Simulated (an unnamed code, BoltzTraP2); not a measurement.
# Strain and the band edges of LiC

What does a small strain do to the gap and valleys of LiC?

Program: the unnamed code. Level of theory: DFT PBEsol, scalar-relativistic, plane waves, PAW. Results are calculated unless marked as measured.

## Step 1: Set-up

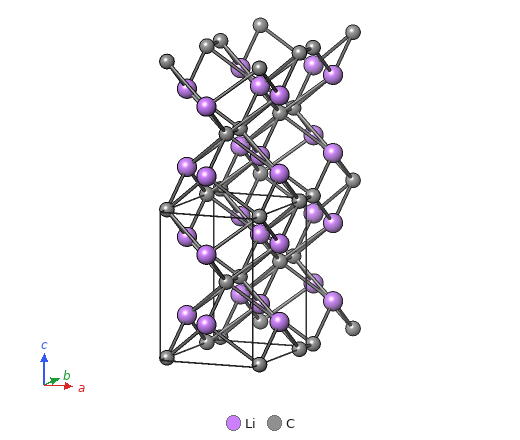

The starting structure, seen slightly off an axis (lithium purple, carbon grey). 1×2×2 cells are drawn. This picture shows the conventional cell, with its axes. Some periodic images of atoms are drawn too.

## Step 2: The cell as tabulated

The cell keeps its given size, so that the results do not carry the functional's error in volume. The ions relax in it.

input.yaml reads:

```yaml
crystal:
  lattice:
    - [-1.826, 2.4156, 2.7172]
    - [1.826, -2.4156, 2.7172]
    - [1.826, 2.4156, -2.7172]
  atoms:
    - { symbol: Li, position: [0.736, 0.236, 0.5] }
    - { symbol: Li, position: [0.264, 0.764, 0.5] }
    - { symbol: C, position: [0.1269, 0.0, 0.1269] }
    - { symbol: C, position: [0.8731, 0.0, 0.8731] }
kpoints:
  mp_grid: { grid: [8, 8, 8] }
hamiltonian:
  xc: pbesol
scf:
  occupations: { method: gaussian, width: 0.02 }
output:
  forces: true
  stress: true
  eigenvalues: true
  populations: true
relax:
  adjacent_minimum: "off"
  f_tol: 0.001
  max_steps: 60
```

Command:

```sh
$ dft run input.yaml --threads 2 --pin off --max-ram 5120MiB --backend cpu --events-out ev --progress --plain --runs-dir out
```

Numbers of over 12 decimals in the logs are rounded to 6 here.

The log of the run:

```text
[...]
atoms:
    - { symbol: Li, position: [0.738279, 0.238279, 0.5] }
    - { symbol: Li, position: [0.261721, 0.761721, 0.500000] }
    - { symbol: C, position: [0.130223, 0, 0.130223] }
    - { symbol: C, position: [0.869777, 0, 0.869777] }
--- Löwdin populations: 4 sites ---
  site symbol       q [e]
     0     Li      2.3160
     1     Li      2.3160
     2      C      4.6233
     3      C      4.6233
  spilling = 0.008677 (of n_electrons = 14.000000)
[key lines of the parts left out:]
SCF converged after 6 iterations
Free energy (F): -899.102021 eV
Fermi energy:    2.545160 eV
P = ⅓ Tr σ = -1.8501 GPa (-18.501 kbar)
```

Elapsed: 6.6 s, on 2 threads of Arm Neoverse V2, shared host; peak memory 0.35 GiB.

Relaxation path:

| step | energy less that of the first step (eV) | largest force component (eV/Å) |
| --- | --- | --- |
| 1 | 0.0000 | 2.7403 |
| 2 | -0.0423 | 0.3487 |
| 3 | -0.0431 | 0.0235 |
| 4 | -0.0431 | 0.0007 |
| 5 | -0.0431 | 0.0007 |

The run keeps the 8 symmetry operations that it works with, so distortions that break them were not tested.

The atoms that moved most (Å):

| atom | dx | dy | dz | length |
| --- | --- | --- | --- | --- |
| C4 | 0.000 | -0.016 | 0.000 | 0.016 |
| C3 | 0.000 | 0.016 | 0.000 | 0.016 |
| Li1 | 0.000 | 0.000 | 0.012 | 0.012 |
| Li2 | 0.000 | 0.000 | -0.012 | 0.012 |

The relaxed structure:

```xyz
4
Lattice="-1.8260 2.4156 2.7172 1.8260 -2.4156 2.7172 1.8260 2.4156 -2.7172" Properties=species:S:1:pos:R:3 pbc="T T T"
Li    0.0000    2.4156    1.2949
Li    1.8260    0.0000    1.4223
C     0.0000    0.6291    0.0000
C     0.0000    4.2021    0.0000
```

This step gave:

```yaml
free_energy: -899.1020 eV
pressure: -1.850 GPa
energy_per_atom: -224.7755 eV
volume_per_atom: 11.99 Å³
vbm_k: 0.25, 0.25, 0.25
cbm_k: 0, 0, 0
gap_on_the_ground_state_mesh: 3.239 eV
direct_gap_on_the_ground_state_mesh: 3.554 eV
```

The relaxation ends 11 meV an atom lower, with a largest force component of 7.3e-4 eV/Å.

## Step 3: Effective masses

The curvature is taken from levels at small steps around each extremum, in 13 directions and at two step lengths.

input.yaml reads:

```yaml
crystal:
  lattice:
    - [-1.826, 2.4156, 2.7172]
    - [1.826, -2.4156, 2.7172]
    - [1.826, 2.4156, -2.7172]
  atoms:
    - { symbol: Li, position: [0.7382793381, 0.2382793381, 0.5] }
    - { symbol: Li, position: [0.2617206619, 0.7617206619, 0.5] }
    - { symbol: C, position: [0.1302225076, 0.0, 0.1302225076] }
    - { symbol: C, position: [0.8697774924, 0.0, 0.8697774924] }
kpoints:
  mp_grid: { grid: [8, 8, 8] }
hamiltonian:
  xc: pbesol
scf:
  occupations: { method: gaussian, width: 0.01 }
  n_extra_bands: 10
output:
  eigenvalues: true
  eigenstates:
    kpoints:
      - [0.0, 0.0, 0.0]
      - [-0.002324935, 0.002324935, 0.002324935]
      - [0.003075637, -0.003075637, 0.003075637]
      - [0.003459646, 0.003459646, -0.003459646]
      - [0.000530827, -0.000530827, 0.003818782]
      - [-0.003818782, 0.003818782, -0.000530827]
      - [0.000802362, 0.004090317, -0.000802362]
      - [-0.004090317, -0.000802362, 0.004090317]
      [... 257 more points cut here ...]
checkpoint:
  read: start.run
  write: ck
  compress: false
  write_wavefunctions: false
  write_every: 100000
```

The log of the run:

```text
Warning: checkpoint.read: basis.xc_grid differs: saved 2, current 1 (points along each axis for each point of the dense box; where the key is left out runs that use forces, runs that use the stress, dielectric runs by a finite field, finite-displacement phonons, runs of phonons.displacement_patterns under a GGA or a meta-GGA, phonons by method: dfpt, dielectric runs by the response, runs on support functions, runs on [...]
[...]
--- Band table (eV; the first three rows and the last of 95) ---
  k-point 0: bands = [... 3 lower, -1.2877, -0.9530, 0.4892, 0.6106, 4.1646, 7.3362, 8.3659, 10.5390, ... 6 higher]
  k-point 1: bands = [... 3 lower, -1.7380, -0.5077, 0.2930, 0.4298, 4.4916, 6.8054, 8.6372, 10.3246, ... 6 higher]
  k-point 2: bands = [... 3 lower, -2.1570, -0.5018, -0.1013, 0.4352, 5.2398, 5.6043, 9.2988, 10.6175, ... 6 higher]
  k-point 94: bands = [... 3 lower, -2.9883, -1.2266, -0.2310, 0.0239, 7.8950, 8.4846, 8.5418, 10.1253, ... 6 higher]
[key lines of the parts left out:]
SCF converged after 6 iterations
Free energy (F): -899.102052 eV
Fermi energy:    2.545169 eV
```

The job ended after 4.2 s (2 threads; peak memory 0.34 GiB; 8.1 s of CPU time).

This step gave:

```
free energy                     : -899.1021 eV
gap                             : 3.239 eV
least direct gap at the extrema : 3.554 eV
```

Principal masses from central differences at 0.008 and 0.03 1/Å; none where several bands meet, where no mass tensor could be fitted or where the gap at the point is too small for a parabola. Band extrema:

| band | point | k1 | k2 | k3 | valleys in the zone | degeneracy | E - E_VBM (eV) | direct gap there (eV) | m1 (m_e) | m2 (m_e) | m3 (m_e) | DOS mass of one valley (m_e) | conductivity mass (m_e) | non-parabolicity (1/eV) |
| --- | --- | --- | --- | --- | --- | --- | --- | --- | --- | --- | --- | --- | --- | --- |
| conduction | Γ | 0 | 0 | 0 | 1 | 1 | 3.239 | 3.554 | 0.459 | 0.494 | 1.31 | 0.667 | 0.604 | - |
| conduction | T | 0 | 0 | -0.5 | 2 | 1 | 3.354 | 3.554 | 0.628 | 0.886 | 0.909 | 0.797 | 0.785 | - |
| conduction | R | 0 | -0.5 | 0 | 2 | 1 | 3.479 | 4.342 | 0.458 | 1.27 | 1.66 | 0.986 | 0.838 | - |
| valence | W | 0.25 | 0.25 | 0.25 | 2 | 1 | 0 | 3.996 | 0.864 | 3.73 | 4.74 | 2.48 | 1.83 | - |
| valence | (0.16,-0.16,0.37) | 0.1613 | -0.1613 | 0.3658 | 4 | 1 | -0.0661 | 4.859 | 0.874 | 3.67 | 4.62 | 2.46 | 1.84 | - |

The refined gap is 3.239 eV, within a few meV of the value on the ground-state mesh.

## Step 4: Strained cell: uniform, +0.5 %

Uniform scaling of the cell gives the volume potentials and the stiffness against it.

The cell differs from the one that the last finished run ended in (a 4.068 → 4.089 Å, b 4.068 → 4.089 Å, c 4.068 → 4.089 Å).

input.yaml reads:

```yaml
crystal:
  lattice:
    - [-1.83513, 2.427678, 2.730786]
    - [1.83513, -2.427678, 2.730786]
    - [1.83513, 2.427678, -2.730786]
  atoms:
    - { symbol: Li, position: [0.7382793381, 0.2382793381, 0.5] }
    - { symbol: Li, position: [0.2617206619, 0.7617206619, 0.5] }
    - { symbol: C, position: [0.1302225076, 0.0, 0.1302225076] }
    - { symbol: C, position: [0.8697774924, 0.0, 0.8697774924] }
kpoints:
  mp_grid: { grid: [6, 6, 6] }
hamiltonian:
  xc: pbesol
scf:
  occupations: { method: gaussian, width: 0.01 }
  n_extra_bands: 7
output:
  forces: true
  stress: true
  eigenvalues: true
  eigenstates:
    kpoints:
      - [0.0, 0.0, 0.0]
      - [0.5, 0.5, 0.0]
      - [0.0, 0.0, 0.5]
      - [0.5, 0.0, 0.5]
      - [0.0, 0.5, 0.0]
      - [0.25, 0.25, 0.25]
  write_potential: true
  volumetric_format: npy
relax:
  adjacent_minimum: "off"
  f_tol: 0.002
  max_steps: 30
```

The log of the run:

```text
[...]
Crystal: 4 atoms, lattice volume = 48.664 Å³
Basis set: ecut = 420 eV, 935 PW (Γ), exchange–correlation on 60×60×60 points (8 copies of the dense FFT grid, shifted against one another)
Bands: 14, of which v1, the nominal top of the filled ones, is band 7 counted from 1 (6 counted from 0)
Symmetry: 8 space group operations
[...]
k-points: 46 of 216
[...]
--- Relaxed structure (4 steps of the walk, 4 accepted, 0 SCFs on fresh bases) ---
  F+E_penalty+E_count = -899.09237230 eV   max|allowed force component| = 7.907e-4 eV/Å
  atoms:
    - { symbol: Li, position: [0.737951, 0.237951, 0.500000] }
    - { symbol: Li, position: [0.262049, 0.762049, 0.5] }
    - { symbol: C, position: [0.129643, 0, 0.129643] }
    - { symbol: C, position: [0.870357, 0, 0.870357] }
[key lines of the parts left out:]
SCF converged after 4 iterations
Free energy (F): -899.092372 eV
Fermi energy:    2.452073 eV
P = ⅓ Tr σ = -2.4024 GPa (-24.024 kbar)
```

Elapsed: 3.3 s, on 2 threads; peak memory 0.32 GiB; 6.2 s of CPU time.

The steps of the relaxation:

| step | energy less that of the first step (eV) | largest force component (eV/Å) |
| --- | --- | --- |
| 1 | 0.0000 | 0.4277 |
| 2 | -0.0012 | 0.0682 |
| 3 | -0.0012 | 0.0008 |
| 4 | -0.0012 | 0.0008 |

The run keeps the 8 symmetry operations that it works with, so distortions that break them were not tested.

From the run's Fermi level; bands 1 to 7 are filled. Levels at the listed points:

| k1 | k2 | k3 | band 5 (eV) | band 6 (eV) | band 7 (eV) | band 8 (eV) | band 9 (eV) | band 10 (eV) |
| --- | --- | --- | --- | --- | --- | --- | --- | --- |
| 0 | 0 | 0 | -3.469 | -2.05 | -1.928 | 1.653 | 4.79 | 5.762 |
| 0.5 | 0.5 | 0 | -3.578 | -3.061 | -1.807 | 1.756 | 3.765 | 8.379 |
| 0 | 0 | 0.5 | -3.578 | -3.061 | -1.807 | 1.756 | 3.765 | 8.379 |
| 0.5 | 0 | 0.5 | -4.332 | -2.512 | -2.461 | 1.893 | 5.584 | 6.329 |
| 0 | 0.5 | 0 | -4.332 | -2.512 | -2.461 | 1.893 | 5.584 | 6.329 |
| 0.25 | 0.25 | 0.25 | -3.756 | -3.379 | -1.614 | 2.387 | 4.133 | 7.662 |

The pressure is -2.40 GPa.

The energy fell by 0.001 eV; the atoms end within 0.005 Å of the sites as typed.

## Step 5: Strained cell: uniform, -0.5 %

The same strain reversed: the difference of the two runs gives the linear term.

The cell differs from the one that the last finished run ended in (a 4.089 → 4.048 Å, b 4.089 → 4.048 Å, c 4.089 → 4.048 Å).

Edit input.yaml of step 4 so:

```diff
@@ -2,5 +2,5 @@
   lattice:
-    - [-1.83513, 2.427678, 2.730786]
-    - [1.83513, -2.427678, 2.730786]
-    - [1.83513, 2.427678, -2.730786]
+    - [-1.81687, 2.403522, 2.703614]
+    - [1.81687, -2.403522, 2.703614]
+    - [1.81687, 2.403522, -2.703614]
   atoms:
```

The log of the run:

```text
[...]
Crystal: 4 atoms, lattice volume = 47.226 Å³
Basis set: ecut = 420 eV, 907 PW (Γ), exchange–correlation on 60×60×60 points (8 copies of the dense FFT grid, shifted against one another)
Bands: 14, of which v1, the nominal top of the filled ones, is band 7 counted from 1 (6 counted from 0)
Symmetry: 8 space group operations
[...]
k-points: 46 of 216
[...]
--- Relaxed structure (4 steps of the walk, 4 accepted, 0 SCFs on fresh bases) ---
  F+E_penalty+E_count = -899.10904431 eV   max|allowed force component| = 1.308e-3 eV/Å
  atoms:
    - { symbol: Li, position: [0.738573, 0.238573, 0.500000] }
    - { symbol: Li, position: [0.261427, 0.761427, 0.5] }
    - { symbol: C, position: [0.130803, 0, 0.130803] }
    - { symbol: C, position: [0.869197, 0, 0.869197] }
[key lines of the parts left out:]
SCF converged after 6 iterations
Free energy (F): -899.109044 eV
Fermi energy:    2.599944 eV
P = ⅓ Tr σ = -1.2571 GPa (-12.571 kbar)
```

Wall time 3.4 s (2 threads); peak memory 0.32 GiB; 6.5 s of CPU time.

Step by step:

| step | energy less that of the first step (eV) | largest force component (eV/Å) |
| --- | --- | --- |
| 1 | 0.0000 | 0.4440 |
| 2 | -0.0012 | 0.0663 |
| 3 | -0.0012 | 0.0013 |
| 4 | -0.0012 | 0.0013 |

The run keeps the 8 symmetry operations that it works with, so distortions that break them were not tested.

From the run's Fermi level; bands 1 to 7 are filled. Levels at the listed points:

| k1 | k2 | k3 | band 5 (eV) | band 6 (eV) | band 7 (eV) | band 8 (eV) | band 9 (eV) | band 10 (eV) |
| --- | --- | --- | --- | --- | --- | --- | --- | --- |
| 0 | 0 | 0 | -3.488 | -2.022 | -1.9 | 1.626 | 4.833 | 5.92 |
| 0.5 | 0.5 | 0 | -3.605 | -3.083 | -1.792 | 1.754 | 3.806 | 8.548 |
| 0 | 0 | 0.5 | -3.605 | -3.083 | -1.792 | 1.754 | 3.806 | 8.548 |
| 0.5 | 0 | 0.5 | -4.314 | -2.507 | -2.464 | 1.866 | 5.652 | 6.483 |
| 0 | 0.5 | 0 | -4.314 | -2.507 | -2.464 | 1.866 | 5.652 | 6.483 |
| 0.25 | 0.25 | 0.25 | -3.792 | -3.422 | -1.585 | 2.407 | 4.183 | 7.822 |

The pressure is -1.26 GPa.

The energy fell by 0.001 eV; the atoms end within 0.005 Å of the sites as typed.

## Step 6: Strained cell: along x, +0.5 %

A stretch along x gives the potentials and stresses for that axis.

Edit input.yaml of step 5 so:

```diff
@@ -2,5 +2,5 @@
   lattice:
-    - [-1.81687, 2.403522, 2.703614]
-    - [1.81687, -2.403522, 2.703614]
-    - [1.81687, 2.403522, -2.703614]
+    - [-1.83513, 2.4156, 2.7172]
+    - [1.83513, -2.4156, 2.7172]
+    - [1.83513, 2.4156, -2.7172]
   atoms:
```

The log of the run:

```text
[...]
Crystal: 4 atoms, lattice volume = 48.181 Å³
Basis set: ecut = 420 eV, 931 PW (Γ), exchange–correlation on 60×60×60 points (8 copies of the dense FFT grid, shifted against one another)
Bands: 14, of which v1, the nominal top of the filled ones, is band 7 counted from 1 (6 counted from 0)
Symmetry: 8 space group operations
[...]
k-points: 46 of 216
[...]
--- Relaxed structure (2 steps of the walk, 2 accepted, 0 SCFs on fresh bases) ---
  F+E_penalty+E_count = -899.09887686 eV   max|allowed force component| = 6.740e-4 eV/Å
  atoms:
    - { symbol: Li, position: [0.738358, 0.238358, 0.5] }
    - { symbol: Li, position: [0.261642, 0.761642, 0.500000] }
    - { symbol: C, position: [0.130230, 0, 0.130230] }
    - { symbol: C, position: [0.869770, 0, 0.869770] }
[key lines of the parts left out:]
SCF converged after 6 iterations
Free energy (F): -899.098877 eV
Fermi energy:    2.507149 eV
P = ⅓ Tr σ = -1.9831 GPa (-19.831 kbar)
```

It took 2 s on 2 threads; peak memory 0.32 GiB.

Hardly anything moved in the relaxation; the energy changed by under 0.2 meV an atom.

From the run's Fermi level; bands 1 to 7 are filled. Levels at the listed points:

| k1 | k2 | k3 | band 5 (eV) | band 6 (eV) | band 7 (eV) | band 8 (eV) | band 9 (eV) | band 10 (eV) |
| --- | --- | --- | --- | --- | --- | --- | --- | --- |
| 0 | 0 | 0 | -3.482 | -2.042 | -1.939 | 1.652 | 4.776 | 5.765 |
| 0.5 | 0.5 | 0 | -3.586 | -3.073 | -1.811 | 1.753 | 3.771 | 8.45 |
| 0 | 0 | 0.5 | -3.586 | -3.073 | -1.811 | 1.753 | 3.771 | 8.45 |
| 0.5 | 0 | 0.5 | -4.336 | -2.509 | -2.48 | 1.88 | 5.61 | 6.382 |
| 0 | 0.5 | 0 | -4.336 | -2.509 | -2.48 | 1.88 | 5.61 | 6.382 |
| 0.25 | 0.25 | 0.25 | -3.768 | -3.401 | -1.613 | 2.396 | 4.144 | 7.729 |

## Step 7: Strained cell: along x, -0.5 %

The same strain reversed: the difference of the two runs gives the linear term.

Edit input.yaml of step 6 so:

```diff
@@ -2,5 +2,5 @@
   lattice:
-    - [-1.83513, 2.4156, 2.7172]
-    - [1.83513, -2.4156, 2.7172]
-    - [1.83513, 2.4156, -2.7172]
+    - [-1.81687, 2.4156, 2.7172]
+    - [1.81687, -2.4156, 2.7172]
+    - [1.81687, 2.4156, -2.7172]
   atoms:
```

The log of the run:

```text
[...]
Crystal: 4 atoms, lattice volume = 47.701 Å³
Basis set: ecut = 420 eV, 915 PW (Γ), exchange–correlation on 60×60×60 points (8 copies of the dense FFT grid, shifted against one another)
Bands: 14, of which v1, the nominal top of the filled ones, is band 7 counted from 1 (6 counted from 0)
Symmetry: 8 space group operations
[...]
k-points: 46 of 216
[...]
--- Relaxed structure (2 steps of the walk, 2 accepted, 0 SCFs on fresh bases) ---
  F+E_penalty+E_count = -899.10464409 eV   max|allowed force component| = 1.216e-3 eV/Å
  atoms:
    - { symbol: Li, position: [0.738153, 0.238153, 0.500000] }
    - { symbol: Li, position: [0.261847, 0.761847, 0.500000] }
    - { symbol: C, position: [0.130214, 0, 0.130214] }
    - { symbol: C, position: [0.869786, 0, 0.869786] }
[key lines of the parts left out:]
SCF converged after 6 iterations
Free energy (F): -899.104644 eV
Fermi energy:    2.543398 eV
P = ⅓ Tr σ = -1.7115 GPa (-17.115 kbar)
```

The job ended after 2 s (2 threads; peak memory 0.32 GiB; 3.7 s of CPU time).

Hardly anything moved in the relaxation; the energy changed by under 0.2 meV an atom.

From the run's Fermi level; bands 1 to 7 are filled. Levels at the listed points:

| k1 | k2 | k3 | band 5 (eV) | band 6 (eV) | band 7 (eV) | band 8 (eV) | band 9 (eV) | band 10 (eV) |
| --- | --- | --- | --- | --- | --- | --- | --- | --- |
| 0 | 0 | 0 | -3.474 | -2.03 | -1.889 | 1.627 | 4.847 | 5.917 |
| 0.5 | 0.5 | 0 | -3.597 | -3.071 | -1.788 | 1.757 | 3.799 | 8.475 |
| 0 | 0 | 0.5 | -3.597 | -3.071 | -1.788 | 1.757 | 3.799 | 8.475 |
| 0.5 | 0 | 0.5 | -4.309 | -2.51 | -2.446 | 1.879 | 5.626 | 6.428 |
| 0 | 0.5 | 0 | -4.309 | -2.51 | -2.446 | 1.879 | 5.626 | 6.428 |
| 0.25 | 0.25 | 0.25 | -3.78 | -3.4 | -1.586 | 2.398 | 4.171 | 7.754 |

## Step 8: Strained cell: along y, +0.5 %

A stretch along y gives the potentials and stresses for that axis.

The cell differs from the one that the last finished run ended in (a 4.064 → 4.076 Å, b 4.064 → 4.076 Å, c 4.064 → 4.076 Å, γ 96.1 → 96.4°).

Edit input.yaml of step 7 so:

```diff
@@ -2,5 +2,5 @@
   lattice:
-    - [-1.81687, 2.4156, 2.7172]
-    - [1.81687, -2.4156, 2.7172]
-    - [1.81687, 2.4156, -2.7172]
+    - [-1.826, 2.427678, 2.7172]
+    - [1.826, -2.427678, 2.7172]
+    - [1.826, 2.427678, -2.7172]
   atoms:
```

The log of the run:

```text
[...]
Crystal: 4 atoms, lattice volume = 48.181 Å³
Basis set: ecut = 420 eV, 923 PW (Γ), exchange–correlation on 60×60×60 points (8 copies of the dense FFT grid, shifted against one another)
Bands: 14, of which v1, the nominal top of the filled ones, is band 7 counted from 1 (6 counted from 0)
Symmetry: 8 space group operations
[...]
k-points: 46 of 216
[...]
--- Relaxed structure (4 steps of the walk, 4 accepted, 0 SCFs on fresh bases) ---
  F+E_penalty+E_count = -899.09946147 eV   max|allowed force component| = 9.056e-4 eV/Å
  atoms:
    - { symbol: Li, position: [0.738001, 0.238001, 0.500000] }
    - { symbol: Li, position: [0.261999, 0.761999, 0.500000] }
    - { symbol: C, position: [0.129626, 0, 0.129626] }
    - { symbol: C, position: [0.870374, 0, 0.870374] }
[key lines of the parts left out:]
SCF converged after 6 iterations
Free energy (F): -899.099461 eV
Fermi energy:    2.493941 eV
P = ⅓ Tr σ = -2.1202 GPa (-21.202 kbar)
```

Run time: 3.4 s. Hardware: 2 threads; peak memory 0.32 GiB.

From the run's Fermi level; bands 1 to 7 are filled. Levels at the listed points:

| k1 | k2 | k3 | band 5 (eV) | band 6 (eV) | band 7 (eV) | band 8 (eV) | band 9 (eV) | band 10 (eV) |
| --- | --- | --- | --- | --- | --- | --- | --- | --- |
| 0 | 0 | 0 | -3.467 | -2.031 | -1.907 | 1.645 | 4.81 | 5.861 |
| 0.5 | 0.5 | 0 | -3.582 | -3.057 | -1.804 | 1.769 | 3.791 | 8.405 |
| 0 | 0 | 0.5 | -3.582 | -3.057 | -1.804 | 1.769 | 3.791 | 8.405 |
| 0.5 | 0 | 0.5 | -4.323 | -2.505 | -2.444 | 1.878 | 5.619 | 6.385 |
| 0 | 0.5 | 0 | -4.323 | -2.505 | -2.444 | 1.878 | 5.619 | 6.385 |
| 0.25 | 0.25 | 0.25 | -3.768 | -3.385 | -1.606 | 2.406 | 4.161 | 7.752 |

The relaxation ends 0.3 meV an atom lower, with a largest force component of 9.1e-4 eV/Å.

[end of part 1 of 2]

[Launcher and loader lines and one remark on files are left out of these logs.]

[Logs are printed without paths, hosts, clocks, repeated set-up lines and the standing remarks that a program may print on its own settings, such as how far it seeks lower states.]

[Hosts, paths, dates, database ids (printed as entryN), source tags and the programs' standing remarks are cut or masked in the printed files.]
